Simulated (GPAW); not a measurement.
# Momentum dependence of losses in MgI₂

MgI₂ in the trigonal space group P3̄m1, a = 4.140 Å and c = 6.880 Å. GPAW computed the loss function with LDA in the random-phase approximation, with local fields, on 12 × 12 × 6 k-points and with Lorentzian lines of 0.20 eV full width. Each curve belongs to one momentum that the fast electron hands over, and is widened by a Gaussian of 0.8 eV, much as a spectrometer would do.

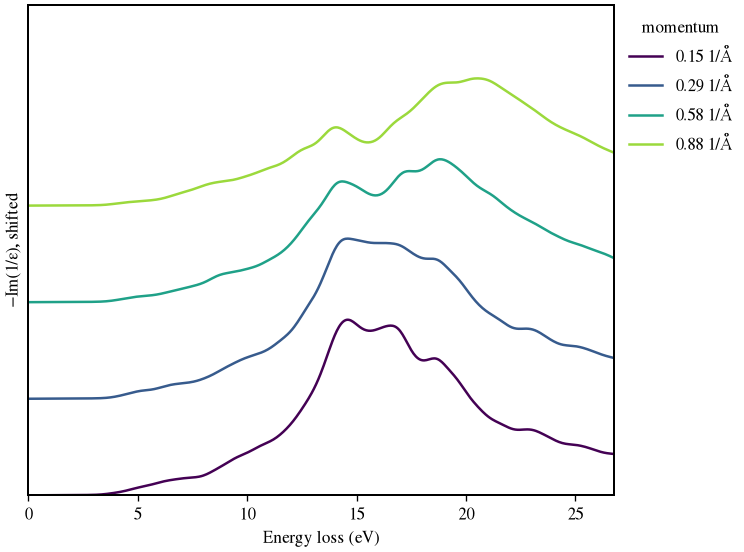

| momentum (1/Å) | highest point (eV) | its height |
| --- | --- | --- |
| 0.15 | 14.6 | 1.73 |
| 0.29 | 14.6 | 1.58 |
| 0.58 | 18.9 | 1.41 |
| 0.88 | 20.5 | 1.25 |

The highest point moves up with momentum, from 14.6 to 20.5 eV. Such a step can come from weight that passes from one maximum to another, rather than from one excitation that shifts. All momenta lie at a right angle to the main axis.

Small ripples in the curves can come from the mesh. LDA's too small a gap and the missing excitons shift and reshape the losses near the onset.

Measured cost of this study's runs, whether or not they are used above (GPAW, LDA, MgI2, 3 atoms, cutoff 400 eV), all on 1 thread of Arm Neoverse V2, shared host:

| run | k-mesh | local-field cutoff | wall time |
| --- | --- | --- | --- |
| SCF | 6×6×4 | – | 7.6 s |
| states at fixed density | 12×12×6 | – | 3.9 min |
| loss spectrum | 12×12×6 | 30 eV | 2.2 min |

Each time is that of one step. Some steps read the files of earlier runs, which need not all be listed here.
